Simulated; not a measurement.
## Charge state −1 of In_Si in SiO2 (P3_221)

One charge state (−1) of a substitutional impurity in SiO2 (P3_221), run in a cell of 72 host atoms with 1 Si taken out and 1 In put in.

Calculated with an electronic-structure code; plane-wave PAW DFT, PBEsol; relaxation and single points of a defect supercell at fixed charge in a uniform background.

## Step 1: Starting point

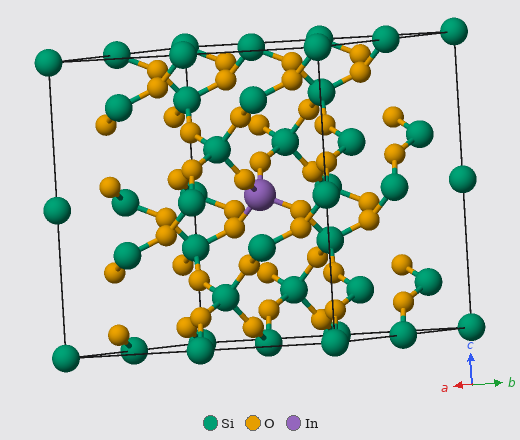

Start, viewed slightly off an axis; silicon teal, oxygen orange, indium purple. Bonds to atoms that aren't drawn are left out. Some periodic images of atoms are drawn too.

The cell holds 72 atoms: 23 Si, 48 O and 1 In. Cell: a = 9.896 Å, b = 9.896 Å, c = 10.882 Å, α = 90.0°, β = 90.0°, γ = 120.0°. It derives from SiO2 (space group P3_221). Nearest the centre at fractional (0.265, 0.265, 0.500): In11 at 0.00 Å, O5 at 1.62 Å, O17 at 1.62 Å, O15 at 1.62 Å, O7 at 1.62 Å, Si3 at 3.08 Å, Si46 at 3.08 Å, Si10 at 3.08 Å. The cell carries charge −1.

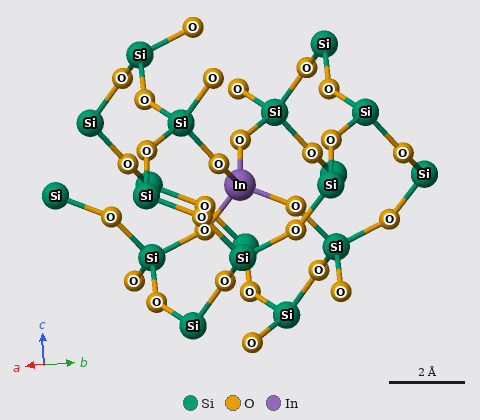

The atoms within 5 Å of the centre.

The host's dielectric constants go in as inputs: (2.49, 2.49, 2.52) for the electrons alone, (4.62, 4.62, 4.85) with the ions, computed on the host (DFPT, PBEsol).

The cell's shortest repeat is 9.9 Å.

## Step 2: Relaxation, PBEsol

Each atom starts 0.05 Å or so off its site in a random direction: a symmetric start keeps its symmetry, and would miss off-centre moves and Jahn–Teller distortions. Forces are taken at one point at (¼, ¼, ¼). The cell holds 1 electron more than the neutral one, with a uniform background that keeps it neutral on the whole.

File qm1.relax/input.yaml:

```yaml
crystal:
  lattice:
    - [9.89597334, 0.0, 0.0]
    - [-4.94798667, 8.57016431, 0.0]
    - [0.0, 0.0, 10.88247842]
  atoms:
    - { symbol: Si, position: [0.0, 0.23518716, 0.16666667] }
    - { symbol: Si, position: [0.26481284, 0.26481284, 0.0] }
    - { symbol: Si, position: [0.23518716, 0.0, 0.33333333] }
    - { symbol: O, position: [0.0728039, 0.36653248, 0.27390324] }
    - { symbol: O, position: [0.29372858, 0.4271961, 0.44056991] }
    - { symbol: O, position: [0.13346752, 0.20627142, 0.10723658] }
    - { symbol: O, position: [0.20627142, 0.13346752, 0.39276342] }
    - { symbol: O, position: [0.4271961, 0.29372858, 0.05943009] }
    - { symbol: O, position: [0.36653248, 0.0728039, 0.22609676] }
    - { symbol: Si, position: [0.0, 0.23518716, 0.66666667] }
    - { symbol: In, position: [0.26481284, 0.26481284, 0.5] }
    - { symbol: Si, position: [0.23518716, 0.0, 0.83333333] }
    - { symbol: O, position: [0.0728039, 0.36653248, 0.77390324] }
    - { symbol: O, position: [0.29372858, 0.4271961, 0.94056991] }
    - { symbol: O, position: [0.13346752, 0.20627142, 0.60723658] }
    - { symbol: O, position: [0.20627142, 0.13346752, 0.89276342] }
    - { symbol: O, position: [0.4271961, 0.29372858, 0.55943009] }
    - { symbol: O, position: [0.36653248, 0.0728039, 0.72609676] }
    - { symbol: Si, position: [0.0, 0.73518716, 0.16666667] }
    - { symbol: Si, position: [0.26481284, 0.76481284, 0.0] }
    - { symbol: Si, position: [0.23518716, 0.5, 0.33333333] }
    - { symbol: O, position: [0.0728039, 0.86653248, 0.27390324] }
    - { symbol: O, position: [0.29372858, 0.9271961, 0.44056991] }
    - { symbol: O, position: [0.13346752, 0.70627142, 0.10723658] }
    - { symbol: O, position: [0.20627142, 0.63346752, 0.39276342] }
    - { symbol: O, position: [0.4271961, 0.79372858, 0.05943009] }
    - { symbol: O, position: [0.36653248, 0.5728039, 0.22609676] }
    - { symbol: Si, position: [0.0, 0.73518716, 0.66666667] }
    - { symbol: Si, position: [0.26481284, 0.76481284, 0.5] }
    - { symbol: Si, position: [0.23518716, 0.5, 0.83333333] }
    - { symbol: O, position: [0.0728039, 0.86653248, 0.77390324] }
    - { symbol: O, position: [0.29372858, 0.9271961, 0.94056991] }
    - { symbol: O, position: [0.13346752, 0.70627142, 0.60723658] }
    - { symbol: O, position: [0.20627142, 0.63346752, 0.89276342] }
    - { symbol: O, position: [0.4271961, 0.79372858, 0.55943009] }
    - { symbol: O, position: [0.36653248, 0.5728039, 0.72609676] }
    - { symbol: Si, position: [0.5, 0.23518716, 0.16666667] }
    - { symbol: Si, position: [0.76481284, 0.26481284, 0.0] }
    - { symbol: Si, position: [0.73518716, 0.0, 0.33333333] }
    - { symbol: O, position: [0.5728039, 0.36653248, 0.27390324] }
    - { symbol: O, position: [0.79372858, 0.4271961, 0.44056991] }
    - { symbol: O, position: [0.63346752, 0.20627142, 0.10723658] }
    - { symbol: O, position: [0.70627142, 0.13346752, 0.39276342] }
    - { symbol: O, position: [0.9271961, 0.29372858, 0.05943009] }
    - { symbol: O, position: [0.86653248, 0.0728039, 0.22609676] }
    - { symbol: Si, position: [0.5, 0.23518716, 0.66666667] }
    - { symbol: Si, position: [0.76481284, 0.26481284, 0.5] }
    - { symbol: Si, position: [0.73518716, 0.0, 0.83333333] }
    - { symbol: O, position: [0.5728039, 0.36653248, 0.77390324] }
    - { symbol: O, position: [0.79372858, 0.4271961, 0.94056991] }
    - { symbol: O, position: [0.63346752, 0.20627142, 0.60723658] }
    - { symbol: O, position: [0.70627142, 0.13346752, 0.89276342] }
    - { symbol: O, position: [0.9271961, 0.29372858, 0.55943009] }
    - { symbol: O, position: [0.86653248, 0.0728039, 0.72609676] }
    - { symbol: Si, position: [0.5, 0.73518716, 0.16666667] }
    - { symbol: Si, position: [0.76481284, 0.76481284, 0.0] }
    - { symbol: Si, position: [0.73518716, 0.5, 0.33333333] }
    - { symbol: O, position: [0.5728039, 0.86653248, 0.27390324] }
    - { symbol: O, position: [0.79372858, 0.9271961, 0.44056991] }
    - { symbol: O, position: [0.63346752, 0.70627142, 0.10723658] }
    - { symbol: O, position: [0.70627142, 0.63346752, 0.39276342] }
    - { symbol: O, position: [0.9271961, 0.79372858, 0.05943009] }
    - { symbol: O, position: [0.86653248, 0.5728039, 0.22609676] }
    - { symbol: Si, position: [0.5, 0.73518716, 0.66666667] }
    - { symbol: Si, position: [0.76481284, 0.76481284, 0.5] }
    - { symbol: Si, position: [0.73518716, 0.5, 0.83333333] }
    - { symbol: O, position: [0.5728039, 0.86653248, 0.77390324] }
    - { symbol: O, position: [0.79372858, 0.9271961, 0.94056991] }
    - { symbol: O, position: [0.63346752, 0.70627142, 0.60723658] }
    - { symbol: O, position: [0.70627142, 0.63346752, 0.89276342] }
    - { symbol: O, position: [0.9271961, 0.79372858, 0.55943009] }
    - { symbol: O, position: [0.86653248, 0.5728039, 0.72609676] }
  host:
    repeats: [2, 2, 2]
    atoms:
      - { symbol: Si, position: [0.0, 0.47037431, 0.33333333] }
      - { symbol: Si, position: [0.52962569, 0.52962569, 0.0] }
      # ... 7 more atoms of the perfect host
total_charge: -1
basis:
  ecutwfc: 420
  xc_grid: 2
hamiltonian:
  xc: pbesol
kpoints:
  mp_grid: { grid: [1, 1, 1], shift: [0.25, 0.25, 0.25] }
scf:
  occupations: { method: fixed }
  max_iter: 60
output:
  forces: true
  charged_corrections:
    epsilon: [2.49, 2.49, 2.52]
    static_epsilon: [4.62, 4.62, 4.85]
    defect_position: [0.265601, 0.265601, 0.5]
relax:
  f_tol: 0.02
  max_steps: 80
  random_displacement: { amplitude: 0.05, seed: 1199 }
checkpoint:
  write: "../qm1.relax.run"
  compress: false
  write_wavefunctions: true
  write_every: 100000
```

The run is started by

```bash
$ dft run input.yaml --threads 8 --pin off --max-ram 22609MiB --backend cpu --events-out ev --progress --plain --runs-dir out
```

Numbers of over 12 decimals in the logs are rounded to 6 here.

Output:

```text
[... repeated set-up lines and file paths are left out, and long positions are rounded to six places ...]
Engine: dft, aarch64-unknown-linux-gnu
Pseudopotentials: kind: paw
Pseudopotential: Si, paw, valence charge 4, recommended cutoff 420 eV (normal), Si.paw
Pseudopotential: O, paw, valence charge 6, recommended cutoff 420 eV (normal), O.paw
Pseudopotential: In, paw, valence charge 13, recommended cutoff 420 eV (normal), In.paw
Functional definition: PBEsol
  exchange = pbesol_x
  correlation = pbesol_c
Crystal: 72 atoms, lattice volume = 922.944 Å³
Basis set: ecut = 420 eV, 18049 PW (Γ), exchange–correlation on 144×144×150 points (8 copies of the dense FFT grid, shifted against one another)
Bands: 269, of which v1, the nominal top of the filled ones, is band 197 counted from 1 (196 counted from 0)
Symmetry: 1 space group operations
k-points: 1
Non-local potential: Si, projectors of the file, l = 0: 2, l = 1: 2, l = 2: 2
Non-local potential: O, projectors of the file, l = 0: 2, l = 1: 2, l = 2: 1
Non-local potential: In, projectors of the file, l = 0: 2, l = 1: 2, l = 2: 2, l = 3: 2
PAW form: soft (Blöchl's): semilocal exchange-correlation on the pseudo side does not see the compensation charge
PAW frozen core: Si, regenerated for the run's functional, and the local potential with it (the file was generated under x = pbe(κ = 0.804, μ = 0.219515), c = pbe(β = 0.066725))
PAW frozen core: O, regenerated for the run's functional, and the local potential with it (the file was generated under x = pbe(κ = 0.804, μ = 0.219515), c = pbe(β = 0.066725))
PAW frozen core: In, regenerated for the run's functional, and the local potential with it (the file was generated under x = pbe(κ = 0.804, μ = 0.219515), c = pbe(β = 0.066725))
PAW one-centre angular grid: Si, 110 points (default); XC on 64 Gauss nodes
PAW one-centre angular grid: O, 110 points (default); XC on 64 Gauss nodes
PAW one-centre angular grid: In, 590 points (default); XC on 64 Gauss nodes
Initial density: superposition of atomic densities (neutral atoms scaled as one to the charged cell's electrons: chi_scale 0, normalization atom), corrected by the library's trained network
Initial wavefunctions: pseudopotential atomic-orbital guess
Functional: x = pbesol(κ = 0.804, μ = 0.123457), c = pbesol(β = 0.046)
SCF iter   1: F=—  HF=-46799.572597 eV  |F-HF|=—  |Δ(HF+E_count)|=         —  Δρ=1.73e-2  dr2=2.20e0  ethr=1.77e-3  ⟨swp⟩=4.0  Hψ=975  notcnv=0  defer=69
preconditioner: auto → Resta (q_TF=auto, 2.367 Å⁻¹)  ε∞=3.1  [insulator: Δε(μ)=4.532 eV  Ē_g=16.611 eV  n_scr=212 (ndim 8)  ℏωp=24.3 eV  f_vac=0.123  ε∞_Penn≈3.1]
SCF iter   2: F=—  HF=-46798.919284 eV  |F-HF|=—  |Δ(HF+E_count)|=   6.53e-1  Δρ=2.60e-3  dr2=6.40e-2  ethr=5.59e-4  ⟨swp⟩=2.0  Hψ=424  notcnv=0  defer=69
SCF iter   3: F=—  HF=-46798.914158 eV  |F-HF|=—  |Δ(HF+E_count)|=   5.13e-3  Δρ=1.28e-3  dr2=2.54e-2  ethr=1.62e-5  ⟨swp⟩=2.0  Hψ=352  notcnv=0  defer=70
SCF iter   4: F=—  HF=-46798.912633 eV  |F-HF|=—  |Δ(HF+E_count)|=   1.52e-3  Δρ=8.11e-4  dr2=7.01e-3  ethr=6.45e-6  ⟨swp⟩=3.0  Hψ=357  notcnv=0  defer=70
SCF iter   5: F=—  HF=-46798.910484 eV  |F-HF|=—  |Δ(HF+E_count)|=   2.15e-3  Δρ=1.80e-4  dr2=5.14e-4  ethr=1.78e-6  ⟨swp⟩=2.0  Hψ=428  notcnv=0  defer=70
SCF iter   6: F=—  HF=-46798.910585 eV  |F-HF|=—  |Δ(HF+E_count)|=   1.00e-4  Δρ=4.81e-5  dr2=2.62e-5  ethr=1.30e-7  ⟨swp⟩=2.0  Hψ=355  notcnv=0  defer=70
SCF iter   7: F=-46798.910621 eV  HF=-46798.910617 eV  |F-HF|=4.04e-6  |Δ(HF+E_count)|=   3.26e-5  Δρ=1.45e-5  dr2=2.16e-6  ethr=2.54e-9  ⟨swp⟩=4.0  Hψ=816  notcnv=0
SCF 1 converged in 7 iterations: F = -46798.910621 eV  dr2 = 2.16e-6
  greatest PAW one-centre occupation: 0.995 electrons in one spin orbital (limit 2), on the In atom at site 10 (counted from 0), in its partial waves of l = 2
relax step   1: F+E_penalty+E_count = -46798.91062113 eV  Δ(F+E_penalty+E_count) = +0.000e0 eV  max|allowed force component| = 1.766e1 eV/Å  Δτ_max = 0.0000 Å  (7 SCF iters, dr2 threshold 1.00e-5 eV, accepted)
[... the SCF cycles and remarks between the steps are left out from here to the last step ...]
relax step   2: F+E_penalty+E_count = -46808.73360844 eV  Δ(F+E_penalty+E_count) = -9.823e0 eV  max|allowed force component| = 5.312e0 eV/Å  Δτ_max = 0.1948 Å  (6 SCF iters, dr2 threshold 1.00e-4 eV, accepted)
relax step   3: F+E_penalty+E_count = -46811.44469295 eV  Δ(F+E_penalty+E_count) = -2.711e0 eV  max|allowed force component| = 1.322e0 eV/Å  Δτ_max = 0.1679 Å  (6 SCF iters, dr2 threshold 1.00e-4 eV, accepted)
relax step   4: F+E_penalty+E_count = -46812.23390968 eV  Δ(F+E_penalty+E_count) = -7.892e-1 eV  max|allowed force component| = 2.948e-1 eV/Å  Δτ_max = 0.2000 Å  (6 SCF iters, dr2 threshold 1.00e-4 eV, accepted)
relax step   5: F+E_penalty+E_count = -46812.35903194 eV  Δ(F+E_penalty+E_count) = -1.251e-1 eV  max|allowed force component| = 1.093e-1 eV/Å  Δτ_max = 0.1095 Å  (7 SCF iters, dr2 threshold 5.43e-6 eV, accepted)
relax step   6: F+E_penalty+E_count = -46812.36705079 eV  Δ(F+E_penalty+E_count) = -8.019e-3 eV  max|allowed force component| = 3.233e-2 eV/Å  Δτ_max = 0.0395 Å  (7 SCF iters, dr2 threshold 7.47e-7 eV, accepted)
SCF iter   1: F=—  HF=-46812.369376 eV  |F-HF|=—  |Δ(HF+E_count)|=         —  Δρ=5.23e-4  dr2=1.39e-3  ethr=3.61e-6  ⟨swp⟩=5.0  Hψ=536  notcnv=0  defer=70
SCF iter   2: F=—  HF=-46812.369105 eV  |F-HF|=—  |Δ(HF+E_count)|=   2.71e-4  Δρ=2.84e-4  dr2=4.26e-4  ethr=3.53e-7  ⟨swp⟩=1.0  Hψ=277  notcnv=0  defer=70
SCF iter   3: F=—  HF=-46812.369011 eV  |F-HF|=—  |Δ(HF+E_count)|=   9.40e-5  Δρ=6.86e-5  dr2=2.95e-5  ethr=1.08e-7  ⟨swp⟩=2.0  Hψ=354  notcnv=0  defer=66
SCF iter   4: F=—  HF=-46812.367600 eV  |F-HF|=—  |Δ(HF+E_count)|=   1.41e-3  Δρ=2.03e-5  dr2=2.31e-6  ethr=7.48e-9  ⟨swp⟩=2.0  Hψ=394  notcnv=0  defer=66
SCF iter   5: F=—  HF=-46812.367601 eV  |F-HF|=—  |Δ(HF+E_count)|=   1.01e-6  Δρ=7.93e-6  dr2=4.48e-7  ethr=5.86e-10  ⟨swp⟩=2.0  Hψ=356  notcnv=0  defer=66
SCF iter   6: F=-46812.367601 eV  HF=-46812.367601 eV  |F-HF|=1.45e-8  |Δ(HF+E_count)|=   5.17e-8  Δρ=3.28e-6  dr2=7.86e-8  ethr=2.54e-11  ⟨swp⟩=5.0  Hψ=826  notcnv=0
SCF 7 converged in 6 iterations: F = -46812.367601 eV  dr2 = 7.86e-8
relax step   7: F+E_penalty+E_count = -46812.36760054 eV  Δ(F+E_penalty+E_count) = -5.497e-4 eV  max|allowed force component| = 8.111e-3 eV/Å  Δτ_max = 0.0066 Å  (6 SCF iters, accepted)
NSCF: frozen V_eff on 1 k-points
the band table was solved once a step of the walk had ended and its energy, with any forces and stress, was formed, with the checks that follow a solve (1441 applications of the Hamiltonian). They found nothing against the state; [...]
SCF converged after 6 iterations
Free energy (F): -46812.367601 eV
Harris-Foulkes:  -46812.367601 eV  (|F-HF|=1.45e-8)
Internal energy: -46812.367601 eV  (E = F + TS)
E sigma→0 (E₀):  -46812.367601 eV
Fermi energy:    2.918576 eV
--- Per-component energies (eV) ---
  E_band       = -1699.222415
  E_kinetic    = 9827.412823
  E_local      = -24833.338500  (includes V_loc(G=0)·N_el)
  E_nonlocal   = 3255.449831
  E_hartree    = 8951.518071
  E_xc         = -5001.616900
  E_vxc        = -5708.679687  (∫ρ·V_xc dr)
  E_paw        = -22930.487990  (= ΣΔE_a)
  E_vpaw       = -2143.225903  (= ΣTr[D̂ρ^β])
  E_aug_tail   = 0.124025  (compensation charges beyond the density's cutoff)
  E_ewald      = -16084.084579
  E_core_change = 2.655617  (= ΣΔE_core)
  E_smearing   = -0.000000  (= −TS)
  E_closure    = 0.000000  (closes the sum)
  E_deformation_potential = -11.870785  (in the stress; not in F)
  Σ components = -46812.367601   (vs F -46812.367601, Δ=0.00e0)
--- Forces (eV/Å), atoms counted from 1 ---
  atom   1  Si     0.00167858    -0.00075312     0.00640963
  atom   2  Si    -0.00006907     0.00032643    -0.00071798
  atom   3  Si    -0.00044677    -0.00592090    -0.00340406
  atom   4  O     -0.00035917    -0.00098784    -0.00454857
  atom   5  O      0.00223731    -0.00402942     0.00062627
  [... 1 atom left out ...]
  atom   7  O     -0.00049994     0.00684515     0.00144498
  [... 2 atoms left out ...]
  atom  10  Si    -0.00503244    -0.00348569     0.00355577
  atom  11  In     0.00384262     0.00689973     0.00076265
  [... 3 atoms left out ...]
  atom  15  O      0.00550552     0.00273559    -0.00164226
  [... 1 atom left out ...]
  atom  17  O     -0.00484787     0.00040050    -0.00060426
  [... 3 atoms left out ...]
  atom  21  Si    -0.00457304     0.00521591     0.00022003
  [... 24 atoms left out ...]
  atom  46  Si     0.00811269    -0.00050259     0.00037300
  [... 26 atoms left out ...]
  max |Σ_I F_I| component: 8.66e-5 eV/Å
--- Charged-cell corrections in eV (Makov–Payne, q = -1.000 e, ε = [4.620, 4.620, 4.850]) ---
  F (periodic)     = -46812.367601  (uncorrected; the corrections below are reported, never added to it)
  E_corr1          = +0.447357  (monopole, q²α_M/2ε̄L, of the cell on which ε is isotropic)
  F Makov-Payne    = -46811.920244  (F + E_corr1; no measured alignment; for a localised charge, not one spread in a band: unchecked)
  no potential alignment in this run, which stands beside a crystal: run the host's input off dft write-host-input, and read the two finished runs by dft place-levels (neither reads a slab, a wire or a sheet, whose cell leaves a vacuum)
--- Band table (eV) ---
  k-point 0: bands = ["-16.7122", "-16.5542", "-16.5227", "-16.4837", [... 261 left out ...] "14.0634", "14.0960", "14.1853", "14.2369"]
--- Relaxed structure (7 steps of the walk, 7 accepted, 0 SCFs on fresh bases) ---
  F+E_penalty+E_count = -46812.36760054 eV   max|allowed force component| = 8.111e-3 eV/Å
  atoms:
    - { symbol: Si, position: [0.006815, 0.241049, 0.172336] }
    - { symbol: Si, position: [0.271505, 0.271699, 0.000350] }
    - { symbol: Si, position: [0.225599, 0.002410, 0.323759] }
    - { symbol: O, position: [0.074908, 0.372930, 0.279308] }
    - { symbol: O, position: [0.311011, 0.488791, 0.448079] }
    [... 1 atom left out ...]
    - { symbol: O, position: [0.190057, 0.137784, 0.356743] }
    [... 2 atoms left out ...]
    - { symbol: Si, position: [0.002428, 0.225820, 0.676918] }
    - { symbol: In, position: [0.283068, 0.283125, 0.500290] }
    [... 3 atoms left out ...]
    - { symbol: O, position: [0.137819, 0.190314, 0.643920] }
    [... 1 atom left out ...]
    - { symbol: O, position: [0.488674, 0.310906, 0.552493] }
    [... 3 atoms left out ...]
    - { symbol: Si, position: [0.234381, 0.522374, 0.332492] }
    [... 24 atoms left out ...]
    - { symbol: Si, position: [0.522334, 0.234506, 0.668189] }
    [... 26 atoms left out ...]
```

The job ended after 45 s (8 threads of Arm Neoverse V2, shared host; peak memory 1.7 GiB).

The steps of the relaxation:

```
step  energy less that of the first step (eV)  largest force component (eV/Å)
   1                                   0.0000                         17.6576
   2                                  -9.8230                          5.3117
   3                                 -12.5341                          1.3216
   4                                 -13.3233                          0.2948
   5                                 -13.4484                          0.1093
   6                                 -13.4564                          0.0323
   7                                 -13.4570                          0.0081
```

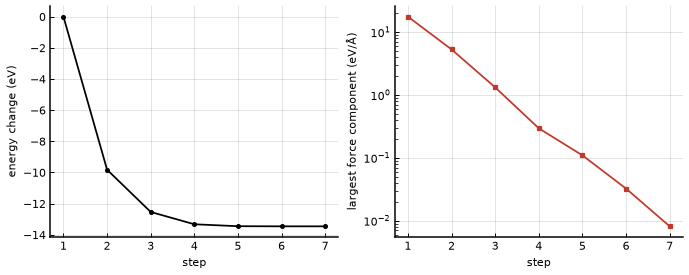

Energy and largest force along the relaxation.

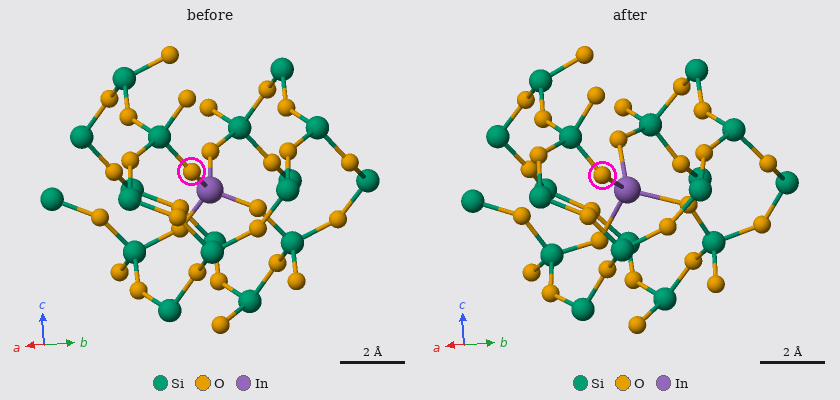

Before and after: the atoms that start within 5 Å of the centre. O17, which moves most, is ringed if it is among them.

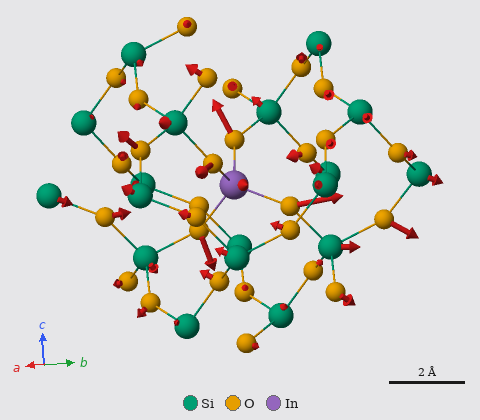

Displacements in the relaxation from the typed sites near the centre, exaggerated, the mean shift taken out; the longest in the cell stands for 0.55 Å.

The atoms that moved most (Å, from the sites as typed, ahead of the random displacement, the mean shift of all atoms taken out):

```
atom      dx      dy      dz  length
 O17   0.524   0.145  -0.079   0.549
  O5  -0.133   0.526   0.078   0.548
  O7  -0.181   0.035  -0.396   0.437
 O15   0.122  -0.139   0.395   0.437
 O51   0.304  -0.050   0.192   0.363
 O25  -0.196   0.236  -0.191   0.361
 O53   0.215  -0.072  -0.026   0.228
 O23  -0.169   0.148   0.026   0.227
```

The largest force component ends at 0.0081 eV/Å, within the tolerance of 0.02 eV/Å. The energy fell by 13.46 eV, counted from the randomly displaced start.

Neighbours of In11 at the end:

```
atom  distance (Å)
 O17         1.995
  O5         1.995
  O7         2.008
 O15         2.008
 Si3         3.186
Si10         3.187
Si21         3.211
Si46         3.212
```

(Part 1 of 2 ends here.)

[Logs are printed without paths, hosts, clocks, repeated set-up lines and the standing remarks that a program may print on its own settings, such as how far it seeks lower states.]

[Hosts, paths, dates, database ids (printed as entryN), source tags and the programs' standing remarks are cut or masked in the printed files.]

[A defect's name tells the site on which it was built; relaxed atoms can leave that site.]

[For some hosts the program warned that the k-mesh of the response run may be too coarse for force constants and the static dielectric constant; such warnings are not shown here.]
